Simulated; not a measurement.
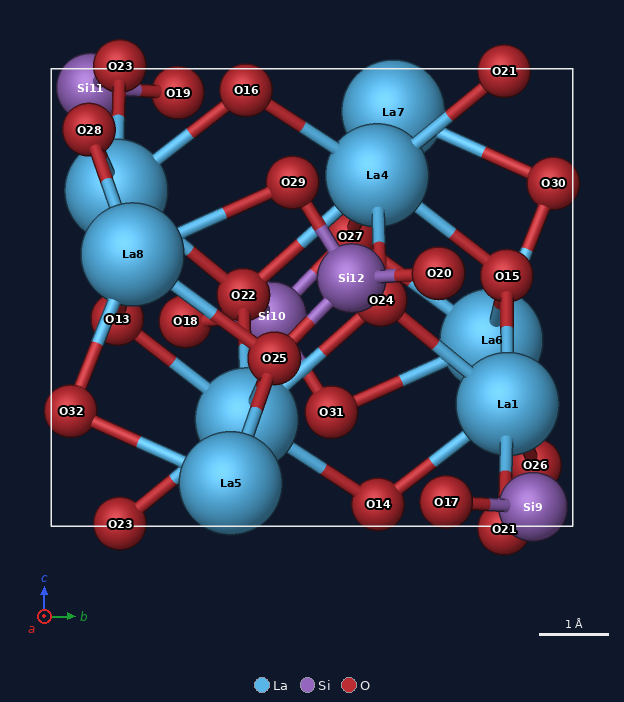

Fig. 1: The starting structure (ball-and-stick view of the cell of the calculation, along the a axis; atoms are numbered from 1 in the order of the input).

**Geometry relaxation, with input and output: La2SiO5 (part 1 of 3)**

- system: La2SiO5 (P2₁/c, 32 atoms in the cell)
- method: DFT PBEsol, scalar-relativistic, plane waves, PAW, no spin polarisation

The structure derives from a Materials Project entry. Figures and captions count atoms from 1; the log counts them from 0 in places.

**Input**
```yaml
crystal:
  lattice:
    - [9.2998050874, 0.0, 0.0]
    - [0.0, 7.57010749, 0.0]
    - [-2.2546086702, 0.0, 6.6399773122]
  atoms:
    - { symbol: La, position: [0.48902825, 0.87500236, 0.26679623] }
    - { symbol: La, position: [0.51097175, 0.37500236, 0.23320377] }
    - { symbol: La, position: [0.51097175, 0.12499764, 0.73320377] }
    - { symbol: La, position: [0.48902825, 0.62499764, 0.76679623] }
    - { symbol: La, position: [0.88933543, 0.34417018, 0.09378208] }
    - { symbol: La, position: [0.11066457, 0.84417018, 0.40621792] }
    - { symbol: La, position: [0.11066457, 0.65582982, 0.90621792] }
    - { symbol: La, position: [0.88933543, 0.15582982, 0.59378208] }
    - { symbol: Si, position: [0.79905391, 0.92392691, 0.04180545] }
    - { symbol: Si, position: [0.20094609, 0.42392691, 0.45819455] }
    - { symbol: Si, position: [0.20094609, 0.07607309, 0.95819455] }
    - { symbol: Si, position: [0.79905391, 0.57607309, 0.54180545] }
    - { symbol: O, position: [0.61225847, 0.12655773, 0.45267927] }
    - { symbol: O, position: [0.38774153, 0.62655773, 0.04732073] }
    - { symbol: O, position: [0.38774153, 0.87344227, 0.54732073] }
    - { symbol: O, position: [0.61225847, 0.37344227, 0.95267927] }
    - { symbol: O, position: [0.9085017, 0.75723934, 0.0526516] }
    - { symbol: O, position: [0.0914983, 0.25723934, 0.4473484] }
    - { symbol: O, position: [0.0914983, 0.24276066, 0.9473484] }
    - { symbol: O, position: [0.9085017, 0.74276066, 0.5526516] }
    - { symbol: O, position: [0.62042676, 0.86836543, 0.99437117] }
    - { symbol: O, position: [0.37957324, 0.36836543, 0.50562883] }
    - { symbol: O, position: [0.37957324, 0.13163457, 0.00562883] }
    - { symbol: O, position: [0.62042676, 0.63163457, 0.49437117] }
    - { symbol: O, position: [0.79182462, 0.42775894, 0.36669573] }
    - { symbol: O, position: [0.20817538, 0.92775894, 0.13330427] }
    - { symbol: O, position: [0.20817538, 0.57224106, 0.63330427] }
    - { symbol: O, position: [0.79182462, 0.07224106, 0.86669573] }
    - { symbol: O, position: [0.86577716, 0.4627328, 0.75111381] }
    - { symbol: O, position: [0.13422284, 0.9627328, 0.74888619] }
    - { symbol: O, position: [0.13422284, 0.5372672, 0.24888619] }
    - { symbol: O, position: [0.86577716, 0.0372672, 0.25111381] }
basis:
  ecutwfc: 420
kpoints:
  mp_grid: { grid: [4, 4, 4] }
hamiltonian:
  xc: pbesol
scf:
  occupations: { method: gaussian, width: 0.02 }
output:
  forces: true
  stress: true
  eigenvalues: true
relax:
  adjacent_minimum: "off"
  f_tol: 0.005
  max_steps: 80
  cell: { stress_tol: 0.05 }
```

Run as:
```bash
dft run input.yaml --threads 8 --pin off --max-ram 22528MiB --backend cpu --events-out ev --progress --plain --runs-dir out
```

**The program's output**
```
Engine: dft, aarch64-unknown-linux-gnu
Pseudopotentials: kind: paw
Pseudopotential: La, paw, valence charge 11, recommended cutoff 420 eV (normal), La.paw
Pseudopotential: Si, paw, valence charge 4, recommended cutoff 420 eV (normal), Si.paw
Pseudopotential: O, paw, valence charge 6, recommended cutoff 420 eV (normal), O.paw
Functional definition: PBEsol
  exchange = pbesol_x
  correlation = pbesol_c
Crystal: 32 atoms, lattice volume = 467.458 Å³
Basis set: ecut = 420 eV, 9143 PW (Γ), exchange–correlation on 128×108×96 points (8 copies of the dense FFT grid, shifted against one another)
Bands: 144, of which v1, the nominal top of the filled ones, is band 112 counted from 1 (111 counted from 0)
Symmetry: 4 space group operations
Space group: P21/c (ITA 14), of the structure as read, at distance tolerance 7.8e-5 Å
k-points: 30 of 64
Non-local potential: La, projectors of the file, l = 0: 3, l = 1: 2, l = 2: 2, l = 3: 3
Non-local potential: Si, projectors of the file, l = 0: 2, l = 1: 2, l = 2: 2
Non-local potential: O, projectors of the file, l = 0: 2, l = 1: 2, l = 2: 1
PAW form: soft (Blöchl's): semilocal exchange-correlation on the pseudo side does not see the compensation charge
PAW frozen core: La, regenerated for the run's functional, and the local potential with it (the file was generated under x = pbe(κ = 0.804, μ = 0.2195149727645171), c = pbe(β = 0.06672455060314922))
PAW frozen core: Si, regenerated for the run's functional, and the local potential with it (the file was generated under x = pbe(κ = 0.804, μ = 0.2195149727645171), c = pbe(β = 0.06672455060314922))
PAW frozen core: O, regenerated for the run's functional, and the local potential with it (the file was generated under x = pbe(κ = 0.804, μ = 0.2195149727645171), c = pbe(β = 0.06672455060314922))
PAW one-centre angular grid: La, 590 points (default); XC on 64 Gauss nodes
PAW one-centre angular grid: Si, 110 points (default); XC on 64 Gauss nodes
PAW one-centre angular grid: O, 110 points (default); XC on 64 Gauss nodes
Initial density: superposition of atomic densities (neutral atoms: chi_scale 0, normalization atom), corrected by the library's trained network
Initial wavefunctions: pseudopotential atomic-orbital guess
Functional: x = pbesol(κ = 0.804, μ = 0.12345679012345678), c = pbesol(β = 0.046)
SCF iter   1: F=—  HF=-63050.402095 eV  |F-HF|=—  |Δ(HF+E_count)|=         —  Δρ=1.40e-2  dr2=7.88e-1  ethr=1.77e-3  ⟨swp⟩=6.8  Hψ=20231  notcnv=0
preconditioner: auto → Resta (q_TF=auto, 2.413 Å⁻¹)  ε∞=5.0  [insulator: Δε(μ)=4.379 eV  Ē_g=12.367 eV  σ=0.020 eV  W_gap=1.00  n_scr=108 (ndim 8)  ℏωp=24.8 eV  f_vac=0.039  D(μ)=0.00/eV (n_scr^D=0)  ε∞_Penn≈5.0]
SCF iter   2: F=—  HF=-63050.216621 eV  |F-HF|=—  |Δ(HF+E_count)|=   1.85e-1  Δρ=3.64e-3  dr2=4.47e-2  ethr=3.52e-4  ⟨swp⟩=3.3  Hψ=8657  notcnv=0  defer=697
SCF iter   3: F=—  HF=-63050.210038 eV  |F-HF|=—  |Δ(HF+E_count)|=   6.58e-3  Δρ=1.17e-3  dr2=6.56e-3  ethr=2.00e-5  ⟨swp⟩=4.3  Hψ=7266  notcnv=0  defer=697
SCF iter   4: F=—  HF=-63050.210823 eV  |F-HF|=—  |Δ(HF+E_count)|=   7.85e-4  Δρ=6.25e-4  dr2=1.98e-3  ethr=2.93e-6  ⟨swp⟩=4.3  Hψ=7575  notcnv=0  defer=697
SCF iter   5: F=—  HF=-63050.210929 eV  |F-HF|=—  |Δ(HF+E_count)|=   1.06e-4  Δρ=1.38e-4  dr2=1.06e-4  ethr=8.83e-7  ⟨swp⟩=3.0  Hψ=5958  notcnv=0  defer=697
SCF iter   6: F=—  HF=-63050.211011 eV  |F-HF|=—  |Δ(HF+E_count)|=   8.23e-5  Δρ=5.82e-5  dr2=1.31e-5  ethr=4.73e-8  ⟨swp⟩=2.1  Hψ=6378  notcnv=0  defer=695
SCF iter   7: F=—  HF=-63050.211594 eV  |F-HF|=—  |Δ(HF+E_count)|=   5.83e-4  Δρ=2.84e-5  dr2=3.39e-6  ethr=5.85e-9  ⟨swp⟩=2.1  Hψ=7306  notcnv=0  defer=695
SCF iter   8: F=—  HF=-63050.211595 eV  |F-HF|=—  |Δ(HF+E_count)|=   9.75e-7  Δρ=8.01e-6  dr2=3.44e-7  ethr=1.51e-9  ⟨swp⟩=2.0  Hψ=6700  notcnv=0  defer=695
SCF iter   9: F=-63050.211595 eV  HF=-63050.211595 eV  |F-HF|=4.90e-8  |Δ(HF+E_count)|=   3.43e-7  Δρ=2.48e-6  dr2=3.92e-8  ethr=4.46e-11  ⟨swp⟩=18.2  Hψ=25475  notcnv=0
SCF 1 converged in 9 iterations: F = -63050.211595 eV  dr2 = 3.92e-8
  greatest PAW one-centre occupation: 0.973 electrons in one spin orbital (limit 2), on the La atom at site 7 (counted from 0), in its partial waves of l = 0
relax step   1: F+E_penalty+E_count = -63050.21159508 eV  Δ(F+E_penalty+E_count) = +0.000e0 eV  max|allowed force component| = 3.598e-1 eV/Å  Δτ_max = 0.0000 Å  P = -1.486 GPa  Ω = 467.458 Å³  (9 SCF iters, dr2 threshold 1.00e-7 eV, accepted)
Crystal: 32 atoms, lattice volume = 444.469 Å³
Basis set: ecut = 420 eV, 8669 PW (Γ), exchange–correlation on 128×108×96 points (8 copies of the dense FFT grid, shifted against one another)
Initial density: handed on by an earlier stage of this run
Initial wavefunctions: those handed on with the density
iter 1 solved again at ethr=1.21e-4 eV; its pass at ethr=3.10e-3 eV (dr2=2.70e-1 eV) is discarded
SCF iter   1: F=—  HF=-63050.132620 eV  |F-HF|=—  |Δ(HF+E_count)|=         —  Δρ=5.52e-3  dr2=2.74e-1  ethr=1.21e-4  ⟨swp⟩=3.6  Hψ=26215  notcnv=0
preconditioner: auto → Resta (q_TF=auto, 2.434 Å⁻¹)  ε∞=5.0  [insulator: Δε(μ)=4.705 eV  Ē_g=12.758 eV  σ=0.020 eV  W_gap=1.00  n_scr=108 (ndim 8)  ℏωp=25.4 eV  f_vac=0.020  D(μ)=0.00/eV (n_scr^D=0)  ε∞_Penn≈5.0]
SCF iter   2: F=—  HF=-63050.067409 eV  |F-HF|=—  |Δ(HF+E_count)|=   6.52e-2  Δρ=2.76e-3  dr2=7.65e-2  ethr=1.21e-4  ⟨swp⟩=5.8  Hψ=9633  notcnv=0  defer=2
SCF iter   3: F=—  HF=-63050.049566 eV  |F-HF|=—  |Δ(HF+E_count)|=   1.78e-2  Δρ=2.20e-3  dr2=2.43e-2  ethr=3.41e-5  ⟨swp⟩=6.8  Hψ=10401  notcnv=0  defer=26
SCF iter   4: F=—  HF=-63050.044943 eV  |F-HF|=—  |Δ(HF+E_count)|=   4.62e-3  Δρ=5.71e-4  dr2=1.88e-3  ethr=1.08e-5  ⟨swp⟩=3.0  Hψ=8343  notcnv=0  defer=560
SCF iter   5: F=—  HF=-63050.045882 eV  |F-HF|=—  |Δ(HF+E_count)|=   9.39e-4  Δρ=2.89e-4  dr2=3.47e-4  ethr=8.37e-7  ⟨swp⟩=2.6  Hψ=7345  notcnv=0  defer=612
SCF iter   6: F=—  HF=-63050.045894 eV  |F-HF|=—  |Δ(HF+E_count)|=   1.18e-5  Δρ=1.13e-4  dr2=5.18e-5  ethr=1.55e-7  ⟨swp⟩=2.0  Hψ=6839  notcnv=0  defer=612
SCF iter   7: F=—  HF=-63050.045918 eV  |F-HF|=—  |Δ(HF+E_count)|=   2.40e-5  Δρ=2.73e-5  dr2=4.03e-6  ethr=2.31e-8  ⟨swp⟩=2.0  Hψ=6015  notcnv=0  defer=612
SCF iter   8: F=-63050.045923 eV  HF=-63050.045923 eV  |F-HF|=1.19e-7  |Δ(HF+E_count)|=   4.96e-6  Δρ=1.06e-5  dr2=5.00e-7  ethr=1.43e-9  ⟨swp⟩=12.4  Hψ=25599  notcnv=0
SCF 2 converged in 8 iterations: F = -63050.045923 eV  dr2 = 5.00e-7
[... from here on the iterations of each SCF are left out, up to the last one ...]
relax step   2: F+E_penalty+E_count = -63050.04592272 eV  Δ(F+E_penalty+E_count) = +1.657e-1 eV  max|allowed force component| = 3.329e-1 eV/Å  Δτ_max = 0.0453 Å  P = +5.314 GPa  Ω = 444.469 Å³  energy of the carried Pulay correction = +7.812e-2 eV  (8 SCF iters, dr2 threshold 3.20e-6 eV, rejected (line search))
Crystal: 32 atoms, lattice volume = 460.794 Å³
Basis set: ecut = 420 eV, 9047 PW (Γ), exchange–correlation on 128×108×96 points (8 copies of the dense FFT grid, shifted against one another)
preconditioner: auto → Resta (q_TF=auto, 2.419 Å⁻¹)  ε∞=4.9  [insulator: Δε(μ)=4.492 eV  Ē_g=12.690 eV  σ=0.020 eV  W_gap=1.00  n_scr=108 (ndim 8)  ℏωp=24.9 eV  f_vac=0.040  D(μ)=0.00/eV (n_scr^D=0)  ε∞_Penn≈4.9]
SCF 3 converged in 12 iterations: F = -63050.312705 eV  dr2 = 1.29e-10
relax step   3: F+E_penalty+E_count = -63050.31270536 eV  Δ(F+E_penalty+E_count) = -1.011e-1 eV  max|allowed force component| = 9.708e-2 eV/Å  Δτ_max = 0.0152 Å  P = +0.207 GPa  Ω = 460.794 Å³  energy of the carried Pulay correction = +2.225e-2 eV  (12 SCF iters, accepted)
Crystal: 32 atoms, lattice volume = 460.813 Å³
Basis set: ecut = 420 eV, 9045 PW (Γ), exchange–correlation on 128×108×96 points (8 copies of the dense FFT grid, shifted against one another)
preconditioner: auto → Resta (q_TF=auto, 2.419 Å⁻¹)  ε∞=4.9  [insulator: Δε(μ)=4.564 eV  Ē_g=12.612 eV  σ=0.020 eV  W_gap=1.00  n_scr=108 (ndim 8)  ℏωp=24.9 eV  f_vac=0.033  D(μ)=0.00/eV (n_scr^D=0)  ε∞_Penn≈4.9]
SCF 4 converged in 6 iterations: F = -63050.315230 eV  dr2 = 1.27e-7
relax step   4: F+E_penalty+E_count = -63050.31523023 eV  Δ(F+E_penalty+E_count) = -2.525e-3 eV  max|allowed force component| = 4.577e-2 eV/Å  Δτ_max = 0.0059 Å  P = +0.155 GPa  Ω = 460.813 Å³  energy of the carried Pulay correction = +2.218e-2 eV  (6 SCF iters, dr2 threshold 5.89e-7 eV, accepted)
Crystal: 32 atoms, lattice volume = 461.612 Å³
Basis set: ecut = 420 eV, 9053 PW (Γ), exchange–correlation on 128×108×96 points (8 copies of the dense FFT grid, shifted against one another)
preconditioner: auto → Resta (q_TF=auto, 2.419 Å⁻¹)  ε∞=4.9  [insulator: Δε(μ)=4.557 eV  Ē_g=12.612 eV  σ=0.020 eV  W_gap=1.00  n_scr=108 (ndim 8)  ℏωp=24.9 eV  f_vac=0.034  D(μ)=0.00/eV (n_scr^D=0)  ε∞_Penn≈4.9]
SCF 5 converged in 7 iterations: F = -63050.314013 eV  dr2 = 4.13e-8
relax step   5: F+E_penalty+E_count = -63050.31401255 eV  Δ(F+E_penalty+E_count) = +1.218e-3 eV  max|allowed force component| = 1.984e-2 eV/Å  Δτ_max = 0.0102 Å  P = -0.004 GPa  Ω = 461.612 Å³  energy of the carried Pulay correction = +1.950e-2 eV  (7 SCF iters, dr2 threshold 1.55e-7 eV, accepted)
Crystal: 32 atoms, lattice volume = 461.646 Å³
Basis set: ecut = 420 eV, 9049 PW (Γ), exchange–correlation on 128×108×96 points (8 copies of the dense FFT grid, shifted against one another)
preconditioner: auto → Resta (q_TF=auto, 2.419 Å⁻¹)  ε∞=4.9  [insulator: Δε(μ)=4.550 eV  Ē_g=12.615 eV  σ=0.020 eV  W_gap=1.00  n_scr=108 (ndim 8)  ℏωp=24.9 eV  f_vac=0.034  D(μ)=0.00/eV (n_scr^D=0)  ε∞_Penn≈4.9]
SCF 6 converged in 7 iterations: F = -63050.314093 eV  dr2 = 2.06e-9
relax step   6: F+E_penalty+E_count = -63050.31409258 eV  Δ(F+E_penalty+E_count) = -8.003e-5 eV  max|allowed force component| = 2.102e-2 eV/Å  Δτ_max = 0.0030 Å  P = -0.002 GPa  Ω = 461.646 Å³  energy of the carried Pulay correction = +1.939e-2 eV  (7 SCF iters, dr2 threshold 2.46e-8 eV, accepted)
Crystal: 32 atoms, lattice volume = 461.622 Å³
preconditioner: auto → Resta (q_TF=auto, 2.419 Å⁻¹)  ε∞=4.9  [insulator: Δε(μ)=4.554 eV  Ē_g=12.615 eV  σ=0.020 eV  W_gap=1.00  n_scr=108 (ndim 8)  ℏωp=24.9 eV  f_vac=0.034  D(μ)=0.00/eV (n_scr^D=0)  ε∞_Penn≈4.9]
SCF 7 converged in 6 iterations: F = -63050.314231 eV  dr2 = 2.10e-9
relax step   7: F+E_penalty+E_count = -63050.31423081 eV  Δ(F+E_penalty+E_count) = -1.382e-4 eV  max|allowed force component| = 2.288e-3 eV/Å  Δτ_max = 0.0012 Å  P = -0.001 GPa  Ω = 461.622 Å³  energy of the carried Pulay correction = +1.946e-2 eV  (6 SCF iters, dr2 threshold 2.76e-8 eV, accepted)
Initial wavefunctions: pseudopotential atomic-orbital guess (no wavefunctions were taken with the density)
preconditioner: auto → Resta (q_TF=auto, 2.419 Å⁻¹)  ε∞=4.9  [insulator: Δε(μ)=4.553 eV  Ē_g=12.615 eV  σ=0.020 eV  W_gap=1.00  n_scr=108 (ndim 8)  ℏωp=24.9 eV  f_vac=0.034  D(μ)=0.00/eV (n_scr^D=0)  ε∞_Penn≈4.9]
SCF 8 converged in 6 iterations: F = -63050.296679 eV  dr2 = 5.25e-11
relax step   8: F+E_penalty+E_count = -63050.29667882 eV  Δ(F+E_penalty+E_count) = +1.755e-2 eV  max|allowed force component| = 2.303e-3 eV/Å  Δτ_max = 0.0000 Å  P = -0.074 GPa  Ω = 461.622 Å³  stress off target by 8.93e-2 GPa  SCF on the basis re-selected at this cell (its energy is not comparable with the rows above)  (6 SCF iters)
basis re-selected at this cell: Δ(F+E_penalty+E_count) = +1.755e-2 eV, ΔP = -0.073 GPa vs the last step (what re-selecting the basis moved, of the pressure what is left beyond the Pulay correction that the steps carried, after the strain that the cell walked since its last selection, with what the two solves' SCF thresholds leave and, on support functions, any second-order correction that the steps lacked; it is no measure of the basis error at this ecutwfc). This SCF's stress stands 8.93e-2 GPa from its target on what of the cell is left free (relax.cell.stress_tol is 5.00e-2 GPa) and its largest allowed force component is 2.30e-3 eV/Å (relax.f_tol is 5.00e-3 eV/Å): not within both, so this SCF does not close the relaxation
Crystal: 32 atoms, lattice volume = 461.366 Å³
preconditioner: auto → Resta (q_TF=auto, 2.419 Å⁻¹)  ε∞=4.9  [insulator: Δε(μ)=4.555 eV  Ē_g=12.618 eV  σ=0.020 eV  W_gap=1.00  n_scr=108 (ndim 8)  ℏωp=24.9 eV  f_vac=0.034  D(μ)=0.00/eV (n_scr^D=0)  ε∞_Penn≈4.9]
SCF 9 converged in 6 iterations: F = -63050.297600 eV  dr2 = 5.01e-9
relax step   9: F+E_penalty+E_count = -63050.29759974 eV  Δ(F+E_penalty+E_count) = -9.209e-4 eV  max|allowed force component| = 9.553e-4 eV/Å  Δτ_max = 0.0007 Å  P = -0.005 GPa  Ω = 461.366 Å³  energy of the carried Pulay correction = +8.549e-4 eV  (6 SCF iters, dr2 threshold 1.99e-8 eV, accepted)
iter 1 solved again at ethr=2.49e-7 eV; its pass at ethr=3.10e-3 eV (dr2=5.57e-4 eV) is discarded
SCF iter   1: F=—  HF=-63050.296112 eV  |F-HF|=—  |Δ(HF+E_count)|=         —  Δρ=4.94e-6  dr2=1.97e-8  ethr=2.49e-7  ⟨swp⟩=5.1  Hψ=34716  notcnv=0
eigensolver tolerance schedule: the retry pair's looser diagonalisation over-reported the residual by 28245.11 of it (diagonalisation noise at an unbounded share of the residual, at the tolerance the schedule requests for it); recorded, not acted on — ethr = c·dr2/N_el stays at c = 1.0e-1
SCF iter   2: F=—  HF=-63050.296697 eV  |F-HF|=—  |Δ(HF+E_count)|=   5.85e-4  Δρ=2.50e-6  dr2=5.98e-9  ethr=8.81e-12  ⟨swp⟩=3.1  Hψ=11045  notcnv=0
SCF iter   3: F=—  HF=-63050.296697 eV  |F-HF|=—  |Δ(HF+E_count)|=   9.31e-9  Δρ=1.01e-6  dr2=3.91e-9  ethr=2.67e-12  ⟨swp⟩=2.0  Hψ=7422  notcnv=0
SCF iter   4: F=—  HF=-63050.296697 eV  |F-HF|=—  |Δ(HF+E_count)|=  2.33e-10  Δρ=3.18e-7  dr2=4.26e-10  ethr=1.74e-12  ⟨swp⟩=2.0  Hψ=7012  notcnv=0
SCF iter   5: F=-63050.296697 eV  HF=-63050.296697 eV  |F-HF|=6.55e-11  |Δ(HF+E_count)|=  2.84e-10  Δρ=1.63e-7  dr2=1.29e-10  ethr=1.00e-12  ⟨swp⟩=8.7  Hψ=14989  notcnv=0
SCF 10 converged in 5 iterations: F = -63050.296697 eV  dr2 = 1.29e-10
relax step  10: F+E_penalty+E_count = -63050.29669705 eV  Δ(F+E_penalty+E_count) = +9.027e-4 eV  max|allowed force component| = 9.506e-4 eV/Å  Δτ_max = 0.0000 Å  P = -0.006 GPa  Ω = 461.366 Å³  stress off target by 9.88e-3 GPa  SCF on the basis re-selected at this cell (its energy is not comparable with the rows above)  (5 SCF iters)
```

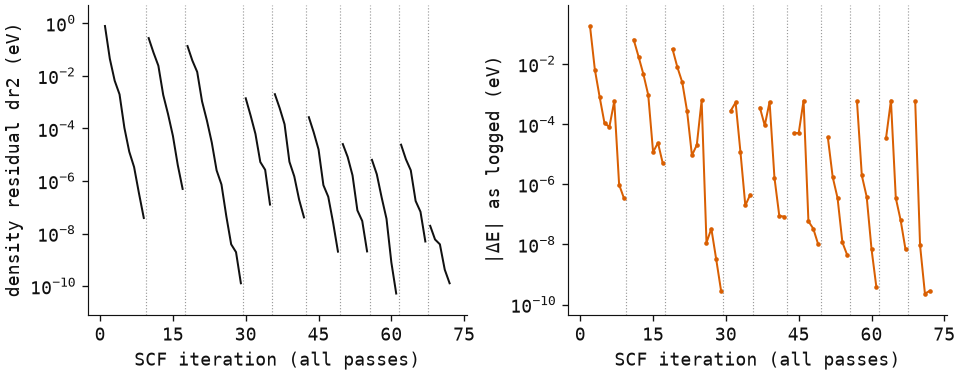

Fig. 2: Convergence of the self-consistent field: density residual dr2 and size of the energy change against the SCF iteration. The dotted lines part the SCF passes of the relaxation: geometry steps, rejected trials and re-solves on a re-selected basis. The 10 passes take 5 to 12 iterations each, 72 in all.

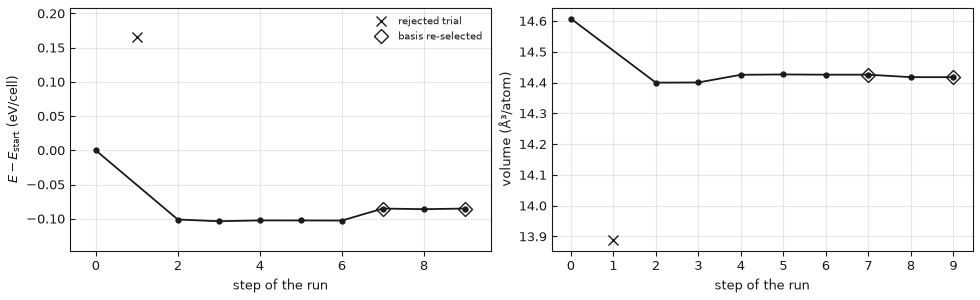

Fig. 3: Progress of the relaxation, step by step (the first geometry is step 0 here and step 1 in the log).

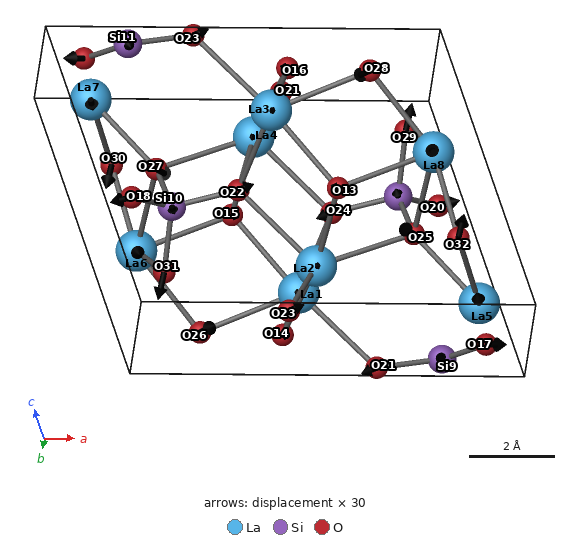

Fig. 4: The starting structure with the displacements (without the part carried along by the change of the cell) as black arrows, magnified 30 times (ball-and-stick view of the cell of the calculation, seen at an oblique angle). After 7 geometry steps the energy has fallen by 86.0 meV per cell of the calculation. The largest force component goes from 0.36 to 0.00095 eV/Å. The pressure goes from −1.49 to −0.01 GPa. The line search rejected the trial step at point 1 (counted from 0) and went back. 1 further SCF at an unchanged geometry re-selected the plane-wave basis for the new cell. The largest moves relative to the cell, 0.027 Å, are those of O25, O26, O27 and O28. Largest moves by element: O 0.027 Å, La 0.014 Å, Si 0.009 Å. The drawn cell changes as follows: a 9.300 → 9.256 Å (−0.5 %), b 7.570 → 7.558 Å (−0.2 %), c 7.012 → 6.970 Å (−0.6 %), β 108.8° → 108.9°; the volume changes by −1.3 %. Among the contacts that change: La5–O18 2.668 → 2.631 Å, La5–O28 2.582 → 2.548 Å, La1–O26 2.507 → 2.477 Å, La5–O19 2.534 → 2.513 Å. The space group stays P2_1/c (No. 14). The energy change given includes the shifts at the re-selections in mid-walk, which come without any move. A last SCF at the same geometry on a re-selected plane-wave basis shifts the energy by +0.9 meV per cell of the calculation. (Atoms are counted from 1 in the order of the input.)

Cost: the PBEsol cell relaxation behind this (32 atoms in its input) took 4.5 min of wall time on 8 threads of Arm Neoverse V2, with a peak memory of 3.9 GiB. The host was shared, so the time is rough. The program was a development build.
